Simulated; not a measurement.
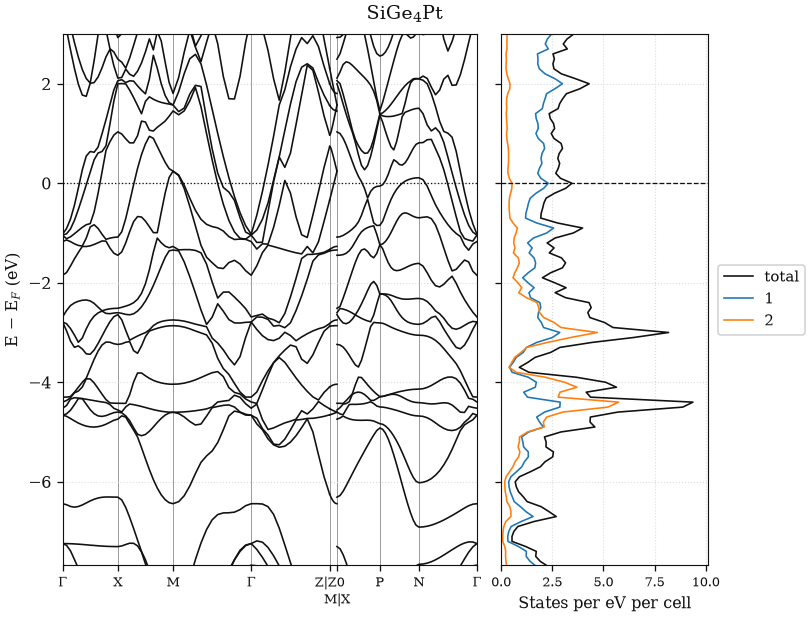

Band structure and density of states. Energies are counted from the Fermi level. The partial curves are projected on Löwdin-orthogonalised atomic shells.

The material is SiGe₄Pt, space group I422 (No. 97), 6 atoms in the cell.

DFT PBE, scalar-relativistic, plane waves, PAW, no spin polarisation, 10×10×10 k mesh, Gaussian smearing of 0.1 eV.

Question: Assign each number in the legend. The candidates: Ge, Pt.

Answer: 1 is Ge; 2 is Pt.

Question: Metal, semiconductor or insulator?

Answer: A metal: 5 bands cross the Fermi level along this path.

The structure is an invented one, so it need not be a known or stable phase. Spin-orbit coupling is left out, which matters for Pt.

Run time: the PBE single point behind this (6 atoms in its input) took 1.9 min of wall time on one thread of Intel Xeon 6975P-C (Granite Rapids), with a peak memory of 0.89 GiB. The host was shared, and the program was a development build.
